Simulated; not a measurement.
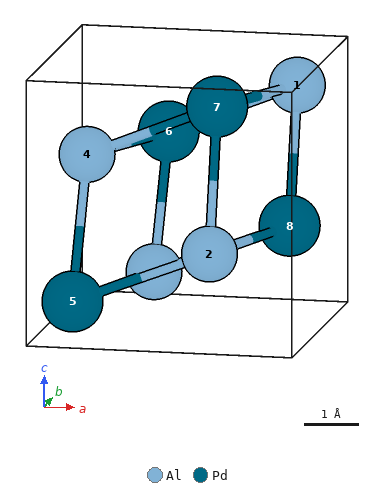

*The input geometry (ball-and-stick view of the cell of the calculation, seen slightly off an axis; atoms are numbered from 1 in the order of the input).*

Near neighbours in the crystal (not all of them lie inside the picture): Al has 7 Pd at 2.64 to 2.79 Å; Pd has 7 Al at 2.64 to 2.79 Å.

**Run report: AlPd, single-point calculation**

System: AlPd (P2₁3, 8 atoms in the cell).
Method: DFT, PBE, plane waves, PAW, no spin polarisation.

The structure derives from a Materials Project entry. Figures and captions count atoms from 1; the log counts them from 0 in places.

**Input**
```yaml
crystal:
  lattice:
    - [5.063637164, 0.0, 0.0]
    - [0.0, 5.063637164, 0.0]
    - [0.0, 0.0, 5.063637164]
  atoms:
    - { symbol: Al, position: [0.8429878543, 0.8429878543, 0.8429878543] }
    - { symbol: Al, position: [0.6570121457, 0.1570121457, 0.3429878543] }
    - { symbol: Al, position: [0.3429878543, 0.6570121457, 0.1570121457] }
    - { symbol: Al, position: [0.1570121457, 0.3429878543, 0.6570121457] }
    - { symbol: Pd, position: [0.1440321526, 0.1440321526, 0.1440321526] }
    - { symbol: Pd, position: [0.3559678474, 0.8559678474, 0.6440321526] }
    - { symbol: Pd, position: [0.6440321526, 0.3559678474, 0.8559678474] }
    - { symbol: Pd, position: [0.8559678474, 0.6440321526, 0.3559678474] }
basis:
  ecutwfc: 420
kpoints:
  mp_grid: { grid: [10, 10, 10] }
hamiltonian:
  xc: pbe
scf:
  occupations: { method: gaussian, width: 0.1 }
output:
  forces: true
  eigenvalues: true
  stress: true
```

Hardware: 2 threads of Arm Neoverse V2, 24 GiB of memory available, shared host.

Launched with:
```bash
dft run input.yaml --threads 2 --pin off --max-ram 5120MiB --backend cpu --events-out ev --progress --plain --runs-dir out
```

**Output**
```
Engine: dft, aarch64-unknown-linux-gnu
Pseudopotentials: kind: paw
Pseudopotential: Al, paw, valence charge 3, recommended cutoff 420 eV (normal), Al.paw
Pseudopotential: Pd, paw, valence charge 18, recommended cutoff 420 eV (normal), Pd.paw
Functional definition: PBE
  parameter kappa = 0.804
  parameter beta = 0.06672455060314922
  exchange = pbe_x(kappa = kappa, mu = beta*pi^2/3)
  correlation = pbe_c(beta = beta)
Crystal: 8 atoms, lattice volume = 129.834 Å³
Basis set: ecut = 420 eV, 2517 PW (Γ), exchange–correlation on 72×72×72 points (8 copies of the dense FFT grid, shifted against one another)
Bands: 51, of which v1, the nominal top of the filled ones, is band 42 counted from 1 (41 counted from 0)
Symmetry: 12 space group operations
Space group: P213 (ITA 198), of the structure as read, at distance tolerance 5.1e-5 Å
k-points: 76 of 1000 (time reversal used)
Non-local potential: Al, projectors of the file, l = 0: 2, l = 1: 2, l = 2: 1
Non-local potential: Pd, projectors of the file, l = 0: 2, l = 1: 2, l = 2: 2, l = 3: 1
PAW form: soft (Blöchl's): semilocal exchange-correlation on the pseudo side does not see the compensation charge
PAW one-centre angular grid: Al, 110 points (default); XC on 64 Gauss nodes
PAW one-centre angular grid: Pd, 590 points (default); XC on 64 Gauss nodes
Initial density: superposition of atomic densities (neutral atoms: chi_scale 0, normalization atom), corrected by the library's trained network
Initial wavefunctions: pseudopotential atomic-orbital guess
Functional: x = pbe(κ = 0.804, μ = 0.2195149727645171), c = pbe(β = 0.06672455060314922)
SCF iter   1: F=—  HF=-30048.174852 eV  |F-HF|=—  |Δ(HF+E_count)|=         —  Δρ=2.90e-3  dr2=5.59e-3  ethr=1.77e-3  ⟨swp⟩=6.8  Hψ=15263  notcnv=0  defer=12
preconditioner: auto → Kerker (q_TF=auto, 2.537 Å⁻¹)  [metal: Δε(μ)=0.025 eV  Ē_g=6.905 eV  σ=0.100 eV  W_gap=0.14  n_scr=32 (ndim 8)  ℏωp=23.5 eV  f_vac=0.000  D(μ)=2.84/eV (n_scr^D=18)]
SCF iter   2: F=—  HF=-30048.175546 eV  |F-HF|=—  |Δ(HF+E_count)|=   6.94e-4  Δρ=1.59e-3  dr2=1.44e-3  ethr=6.66e-6  ⟨swp⟩=1.1  Hψ=4494  notcnv=0  defer=20
SCF iter   3: F=—  HF=-30048.175959 eV  |F-HF|=—  |Δ(HF+E_count)|=   4.13e-4  Δρ=3.32e-4  dr2=1.45e-4  ethr=1.72e-6  ⟨swp⟩=1.2  Hψ=4052  notcnv=0  defer=20
SCF iter   4: F=—  HF=-30048.175938 eV  |F-HF|=—  |Δ(HF+E_count)|=   2.08e-5  Δρ=8.83e-5  dr2=7.90e-6  ethr=1.72e-7  ⟨swp⟩=2.8  Hψ=5922  notcnv=0  defer=20
SCF iter   5: F=—  HF=-30048.175796 eV  |F-HF|=—  |Δ(HF+E_count)|=   1.42e-4  Δρ=1.67e-5  dr2=1.97e-7  ethr=9.41e-9  ⟨swp⟩=2.1  Hψ=5635  notcnv=0  defer=20
SCF iter   6: F=-30048.175796 eV  HF=-30048.175796 eV  |F-HF|=2.91e-9  |Δ(HF+E_count)|=   4.86e-8  Δρ=3.73e-6  dr2=1.64e-8  ethr=1.19e-10  ⟨swp⟩=8.2  Hψ=13507  notcnv=0
SCF 1 converged in 6 iterations: F = -30048.175796 eV  dr2 = 1.64e-8
  greatest PAW one-centre occupation: 0.999 electrons in one spin orbital (limit 2), on the Pd atom at site 7 (counted from 0), in its partial waves of l = 0
SCF converged after 6 iterations
Free energy (F): -30048.175796 eV
Harris-Foulkes:  -30048.175796 eV  (|F-HF|=2.91e-9)
Internal energy: -30048.161603 eV  (E = F + TS)
E sigma→0 (E₀):  -30048.168700 eV
Entropy (-TS):   -0.014193 eV (-1.774 meV/atom)
Fermi energy:    12.904957 eV
--- Per-component energies (eV) ---
  E_band       = -981.181366
  E_kinetic    = 2139.496791
  E_local      = -10632.039090  (includes V_loc(G=0)·N_el)
  E_nonlocal   = 902.891953
  E_hartree    = 4450.424304
  E_xc         = -833.280737
  E_vxc        = -962.003894  (∫ρ·V_xc dr)
  E_paw        = -16868.319729  (= ΣΔE_a)
  E_vpaw       = -1330.382413  (= ΣTr[D̂ρ^β])
  E_aug_tail   = 0.000785  (compensation charges beyond the density's cutoff)
  E_ewald      = -9207.335881
  E_smearing   = -0.014193  (= −TS)
  E_closure    = -0.000000  (closes the sum)
  Σ components = -30048.175796   (vs F -30048.175796, Δ=0.00e0)
--- Forces (eV/Å), atoms counted from 1 ---
  atom   1  Al    -0.00271654    -0.00271654    -0.00271654
  atom   2  Al     0.00271654     0.00271654    -0.00271654
  atom   3  Al    -0.00271654     0.00271654     0.00271654
  atom   4  Al     0.00271654    -0.00271654     0.00271654
  atom   5  Pd    -0.00310329    -0.00310329    -0.00310329
  atom   6  Pd     0.00310329     0.00310329    -0.00310329
  atom   7  Pd    -0.00310329     0.00310329     0.00310329
  atom   8  Pd     0.00310329    -0.00310329     0.00310329
  max |Σ_I F_I| component: 5.64e-17 eV/Å
--- Stress (GPa, compression-positive) ---
      -11.220622      -0.000000       0.000000
       -0.000000     -11.220622      -0.000000
        0.000000       0.000000     -11.220622
  P = ⅓ Tr σ = -11.2206 GPa (-112.206 kbar)
--- Band table (eV; the first three rows and the last of 76) ---
  k-point 0: bands = ["-71.7438", "-71.7375", "-71.7375", "-71.7375", "-37.5188", "-37.5188", "-37.5188", "-37.4873", "-37.4632", "-37.4632", "-37.4632", "-37.4346", "-37.4346", "-37.4222", "-37.4222", "-37.4222", "3.6581", "7.2991", "7.2991", "7.2991", "8.7158", "8.7158", "8.7158", "9.0398", "9.0398", "9.0398", "9.1286", "9.5586", "9.5586", "9.6760", "9.6760", "9.6760", "10.2564", "10.2564", "10.2564", "10.8820", "10.8820", "11.5846", "11.5846", "11.5846", "12.4943", "12.4943", "12.4943", "16.3398", "16.3398", "16.3398", "16.6585", "16.6585", "17.1914", "17.1914", "17.1914"]
  k-point 1: bands = ["-71.7436", "-71.7381", "-71.7375", "-71.7371", "-37.5211", "-37.5191", "-37.5157", "-37.4879", "-37.4670", "-37.4639", "-37.4585", "-37.4344", "-37.4339", "-37.4231", "-37.4228", "-37.4217", "3.7199", "7.0474", "7.3076", "7.4795", "8.5780", "8.7105", "8.7855", "8.9617", "9.0046", "9.2121", "9.2276", "9.4317", "9.5164", "9.5297", "9.7270", "9.8055", "10.1958", "10.2730", "10.3619", "10.8596", "10.8759", "11.2068", "11.5678", "11.7428", "12.4030", "12.4774", "13.0687", "15.7859", "15.9372", "16.2048", "16.3065", "16.8539", "17.2993", "17.3272", "17.4830"]
  k-point 2: bands = ["-71.7433", "-71.7388", "-71.7374", "-71.7369", "-37.5227", "-37.5198", "-37.5121", "-37.4895", "-37.4698", "-37.4658", "-37.4534", "-37.4339", "-37.4319", "-37.4245", "-37.4243", "-37.4217", "3.9037", "6.6861", "7.3325", "7.6030", "8.3862", "8.7037", "8.8883", "8.9525", "8.9815", "9.2961", "9.3213", "9.3431", "9.4161", "9.4911", "9.7013", "9.9635", "10.1549", "10.3082", "10.5115", "10.7956", "10.8224", "10.9970", "11.5580", "11.6600", "12.4278", "12.4424", "13.9509", "15.2708", "15.3458", "15.5514", "15.8121", "17.0616", "17.4220", "17.5360", "17.7259"]
  k-point 75: bands = ["-71.7391", "-71.7391", "-71.7391", "-71.7391", "-37.5134", "-37.5134", "-37.5134", "-37.5134", "-37.4571", "-37.4571", "-37.4571", "-37.4571", "-37.4220", "-37.4220", "-37.4220", "-37.4220", "6.8728", "6.8728", "6.8728", "6.8728", "8.3250", "8.3250", "8.3250", "8.3250", "9.0978", "9.0978", "9.0978", "9.0978", "9.4337", "9.4337", "9.4337", "9.4337", "10.4791", "10.4791", "10.4791", "10.4791", "10.6845", "10.6845", "10.6845", "10.6845", "11.9592", "11.9592", "11.9592", "11.9592", "19.0105", "19.0105", "19.0105", "19.0105", "19.3867", "19.3867", "19.3867"]
```

**Summary**

| quantity | value |
| --- | --- |
| outcome | converged |
| space group (tolerance 0.01 Å) | P2₁3 (198) |
| electrons treated | 84 |
| free energy | −30048.1758 eV |
| Fermi energy | 12.905 eV |
| gap on the k-point mesh | none (metallic) |
| pressure | −11.22 GPa |
| largest force (length of the vector) | 0.005 eV/Å |
| wall time | 15 s (CPU time 30 s) |
| peak memory | 0.57 GiB |

**Remarks**

Settings chosen away from the usual ones: kpoints.mp_grid.grid set to [10, 10, 10] (from [8, 8, 8]). The cell is under a tension of 11.2 GPa at this level, so it is not at its equilibrium volume.
